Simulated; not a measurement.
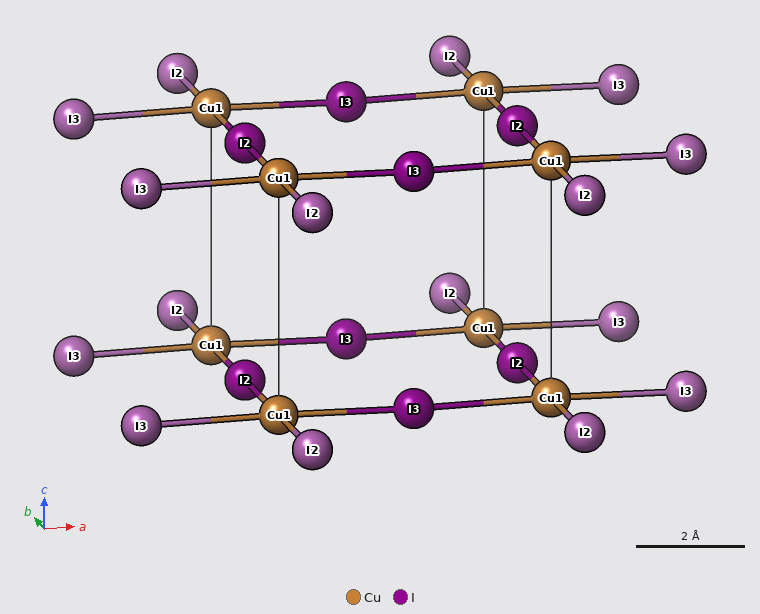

The structure as given in the input (ball-and-stick view of the cell of the calculation, seen slightly off an axis; neighbours outside the cell are drawn fainter; atoms are numbered from 1 in the order of the input). Near neighbours in the crystal (not all of them lie inside the picture): Cu has 4 I at 2.58 to 2.62 Å; I has 2 Cu at 2.58 to 2.62 Å.

# Run report: CuI2, single-point calculation

- system: CuI2 (P1, 3 atoms in the cell)
- method: DFT PBE, scalar-relativistic, plane waves, PAW, no spin polarisation

The structure derives from a Materials Project entry. Figures and captions count atoms from 1; the log counts them from 0 in places.

### Input
```yaml
crystal:
  lattice:
    - [5.200384, 0.0, 0.0]
    - [0.0, 5.200384, 0.0]
    - [0.0, 0.0, 4.54417]
  atoms:
    - { symbol: Cu, position: [0.0, 0.0, 0.0] }
    - { symbol: I, position: [0.0, 0.5, 0.0] }
    - { symbol: I, position: [0.4964559689, 0.0023164497, -0.0098788238] }
basis:
  ecutwfc: 420
  fft_grid_basis: typed
kpoints:
  mp_grid: { grid: [6, 6, 6] }
hamiltonian:
  xc: pbe
scf:
  occupations: { method: gaussian, width: 0.05 }
output:
  forces: true
  stress: true
  eigenvalues: true
  bader: true
  write_density: true
  volumetric_format: npy
```

Run on 1 thread of Arm Neoverse N1, 98 GiB of memory available, shared host.

Command:
```bash
dft run input.yaml --threads 1 --pin off --max-ram 2560MiB --backend cpu --events-out ev --progress --plain --runs-dir out
```

### The program's output
```
Engine: dft, aarch64-unknown-linux-gnu
Pseudopotentials: kind: paw
Pseudopotential: Cu, paw, valence charge 19, recommended cutoff 420 eV (normal), Cu.paw
Pseudopotential: I, paw, valence charge 17, recommended cutoff 420 eV (normal), I.paw
Functional definition: PBE
  parameter kappa = 0.804
  parameter beta = 0.06672455060314922
  exchange = pbe_x(kappa = kappa, mu = beta*pi^2/3)
  correlation = pbe_c(beta = beta)
Crystal: 3 atoms, lattice volume = 122.893 Å³
Basis set: ecut = 420 eV, 2431 PW (Γ), exchange–correlation on 72×72×64 points (8 copies of the dense FFT grid, shifted against one another)
Bands: 32, of which v1, the nominal top of the filled ones, is band 27 counted from 1 (26 counted from 0)
Symmetry: 1 space group operations
Space group: P1 (ITA 1), of the structure as read, at distance tolerance 5.0e-5 Å
k-points: 112 of 216 (time reversal used)
Non-local potential: Cu, projectors of the file, l = 0: 3, l = 1: 2, l = 2: 3, l = 3: 1
Non-local potential: I, projectors of the file, l = 0: 2, l = 1: 2, l = 2: 2, l = 3: 2
PAW form: soft (Blöchl's): semilocal exchange-correlation on the pseudo side does not see the compensation charge
PAW one-centre angular grid: Cu, 590 points (default); XC on 64 Gauss nodes
PAW one-centre angular grid: I, 590 points (default); XC on 64 Gauss nodes
Initial density: superposition of atomic densities (neutral atoms: chi_scale 0, normalization atom), corrected by the library's trained network
Initial wavefunctions: pseudopotential atomic-orbital guess
Functional: x = pbe(κ = 0.804, μ = 0.2195149727645171), c = pbe(β = 0.06672455060314922)
SCF iter   1: F=—  HF=-21650.709962 eV  |F-HF|=—  |Δ(HF+E_count)|=         —  Δρ=4.66e-3  dr2=1.77e-2  ethr=1.77e-3  ⟨swp⟩=8.1  Hψ=17233  notcnv=0
preconditioner: auto → LDOS  [metal: Δε(μ)=0.018 eV  Ē_g=9.167 eV  σ=0.050 eV  W_gap=0.20  n_scr=26 (ndim 8)  ℏωp=16.7 eV  f_vac=0.304  D(μ)=4.96/eV (n_scr^D=38)  β→1.0]
SCF iter   2: F=—  HF=-21650.708314 eV  |F-HF|=—  |Δ(HF+E_count)|=   1.65e-3  Δρ=1.57e-3  dr2=3.99e-3  ethr=3.35e-5  ⟨swp⟩=2.0  Hψ=7824  notcnv=0  defer=128
SCF iter   3: F=—  HF=-21650.710121 eV  |F-HF|=—  |Δ(HF+E_count)|=   1.81e-3  Δρ=4.05e-3  dr2=1.35e-2  ethr=7.53e-6  ⟨swp⟩=2.0  Hψ=6905  notcnv=0  defer=128  recentre
SCF iter   4: F=—  HF=-21650.707855 eV  |F-HF|=—  |Δ(HF+E_count)|=   2.27e-3  Δρ=1.87e-3  dr2=3.97e-3  ethr=7.53e-6  ⟨swp⟩=2.0  Hψ=6280  notcnv=0  defer=128
SCF iter   5: F=—  HF=-21650.707831 eV  |F-HF|=—  |Δ(HF+E_count)|=   2.43e-5  Δρ=1.19e-3  dr2=1.50e-3  ethr=7.48e-6  ⟨swp⟩=1.0  Hψ=3456  notcnv=0  defer=128
SCF iter   6: F=—  HF=-21650.707708 eV  |F-HF|=—  |Δ(HF+E_count)|=   1.23e-4  Δρ=1.40e-4  dr2=2.48e-5  ethr=2.84e-6  ⟨swp⟩=2.0  Hψ=4278  notcnv=0  defer=128
SCF iter   7: F=—  HF=-21650.707701 eV  |F-HF|=—  |Δ(HF+E_count)|=   6.96e-6  Δρ=2.93e-5  dr2=6.98e-7  ethr=4.67e-8  ⟨swp⟩=2.0  Hψ=4711  notcnv=0  defer=128
SCF iter   8: F=—  HF=-21650.707702 eV  |F-HF|=—  |Δ(HF+E_count)|=   6.14e-7  Δρ=1.61e-5  dr2=2.26e-7  ethr=1.32e-9  ⟨swp⟩=2.0  Hψ=5984  notcnv=0  defer=128
SCF iter   9: F=-21650.707702 eV  HF=-21650.707702 eV  |F-HF|=3.91e-9  |Δ(HF+E_count)|=   1.85e-8  Δρ=3.99e-6  dr2=1.61e-8  ethr=1.89e-10  ⟨swp⟩=10.6  Hψ=16438  notcnv=0
SCF 1 converged in 9 iterations: F = -21650.707702 eV  dr2 = 1.61e-8
  greatest PAW one-centre occupation: 1.000 electrons in one spin orbital (limit 2), on the Cu atom at site 0 (counted from 0), in its partial waves of l = 0
SCF converged after 9 iterations
Free energy (F): -21650.707702 eV
Harris-Foulkes:  -21650.707702 eV  (|F-HF|=3.91e-9)
Internal energy: -21650.701369 eV  (E = F + TS)
E sigma→0 (E₀):  -21650.704535 eV
Entropy (-TS):   -0.006332 eV (-2.111 meV/atom)
Fermi energy:    3.759007 eV
--- Per-component energies (eV) ---
  E_band       = -1418.529375
  E_kinetic    = 676.490876
  E_local      = -11492.912931  (includes V_loc(G=0)·N_el)
  E_nonlocal   = 218.428349
  E_hartree    = 5424.233730
  E_xc         = -342.501184
  E_vxc        = -368.370858  (∫ρ·V_xc dr)
  E_paw        = -11303.880393  (= ΣΔE_a)
  E_vpaw       = -1300.619164  (= ΣTr[D̂ρ^β])
  E_aug_tail   = 0.000281  (compensation charges beyond the density's cutoff)
  E_ewald      = -4830.560098
  E_smearing   = -0.006332  (= −TS)
  E_closure    = -0.000000  (closes the sum)
  Σ components = -21650.707702   (vs F -21650.707702, Δ=0.00e0)
--- Forces (eV/Å), atoms counted from 1 ---
  atom   1  Cu    -0.10264321    -0.00982906     0.00894781
  atom   2  I     -0.02064965     0.01347021    -0.00666131
  atom   3  I      0.12330776    -0.00363854    -0.00228330
  max |Σ_I F_I| component: 1.49e-5 eV/Å
--- Stress (GPa, compression-positive) ---
        0.842586       0.009146      -0.007336
        0.009146       0.843912       0.000263
       -0.007336       0.000263       0.477626
  P = ⅓ Tr σ = 0.7214 GPa (7.214 kbar)
--- Band table (eV; the first three rows and the last of 112) ---
  k-point 0: bands = ["-107.9605", "-65.4679", "-65.4677", "-65.1520", "-40.7840", "-40.7815", "-40.7554", "-40.7480", "-40.6757", "-40.6751", "-40.5591", "-40.5588", "-40.5515", "-40.5490", "-8.9550", "-7.7384", "0.1215", "0.1227", "1.5675", "1.8076", "1.9050", "1.9066", "1.9909", "2.1400", "3.3460", "3.3482", "3.4192", "4.6745", "8.3859", "10.2638", "10.8896", "11.8591"]
  k-point 1: bands = ["-107.9605", "-65.4679", "-65.4677", "-65.1520", "-40.7840", "-40.7815", "-40.7554", "-40.7480", "-40.6757", "-40.6751", "-40.5591", "-40.5588", "-40.5515", "-40.5489", "-8.9347", "-7.7225", "0.1489", "0.1502", "1.5685", "1.7335", "1.8190", "1.8992", "1.9011", "2.0773", "3.2070", "3.3663", "3.3685", "4.7879", "8.9367", "10.3812", "10.9611", "11.4268"]
  k-point 2: bands = ["-107.9605", "-65.4678", "-65.4677", "-65.1520", "-40.7839", "-40.7815", "-40.7554", "-40.7479", "-40.6757", "-40.6751", "-40.5592", "-40.5588", "-40.5514", "-40.5489", "-8.8934", "-7.6902", "0.2055", "0.2068", "1.2289", "1.5707", "1.8166", "1.8837", "1.8845", "2.0843", "2.8250", "3.4077", "3.4098", "5.0205", "9.7011", "10.0806", "10.6569", "10.6594"]
  k-point 111: bands = ["-107.9605", "-65.4679", "-65.4677", "-65.1520", "-40.7824", "-40.7820", "-40.7518", "-40.7515", "-40.6761", "-40.6748", "-40.5595", "-40.5584", "-40.5503", "-40.5498", "-8.1659", "-8.1650", "-1.8588", "0.0992", "0.2017", "1.1811", "1.1820", "2.2528", "2.3767", "2.8260", "2.8285", "4.3953", "5.4086", "6.4162", "8.9037", "10.0534", "10.0561", "11.5052"]
--- Bader charges: 3 sites ---
  site symbol  charge [e]  shift [e]
     0     Cu      0.4244     0.0035
     1      I     -0.2123     0.0017
     2      I     -0.2121     0.0018
  estimated error of the sums over rays = 2.8e-4 e
```

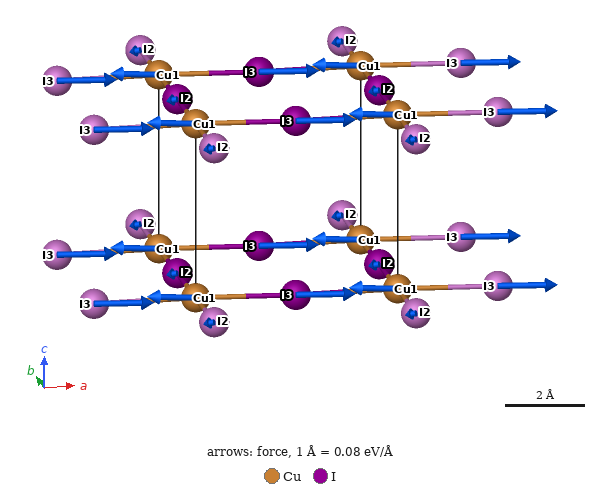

Forces on the atoms as blue arrows (ball-and-stick view of the cell of the calculation, seen slightly off an axis; neighbours outside the cell are drawn fainter; atoms are numbered from 1 in the order of the input). The largest act on I3 (0.12 eV/Å); Cu1 (0.10 eV/Å). The geometry is not a stationary point of this energy.

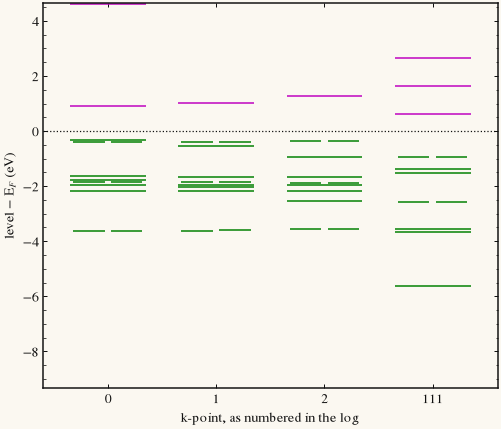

Kohn–Sham levels near the Fermi level (dotted) at the few k-points that the log prints; levels within 0.02 eV of each other stand side by side. The system is metallic on the full mesh.

### Key numbers

| quantity | value |
| --- | --- |
| outcome | converged |
| space group (tolerance 0.01 Å) | P1 (1) |
| electrons treated | 53 |
| free energy | −21650.7077 eV |
| Fermi energy | 3.759 eV |
| gap on the k-point mesh | none (metallic) |
| pressure | 0.72 GPa |
| largest force (length of the vector) | 0.123 eV/Å |
| wall time | 2 min |
| peak memory | 0.54 GiB |

The cell holds an odd number of electrons but the run has no spin polarisation, so it comes out as a metal.
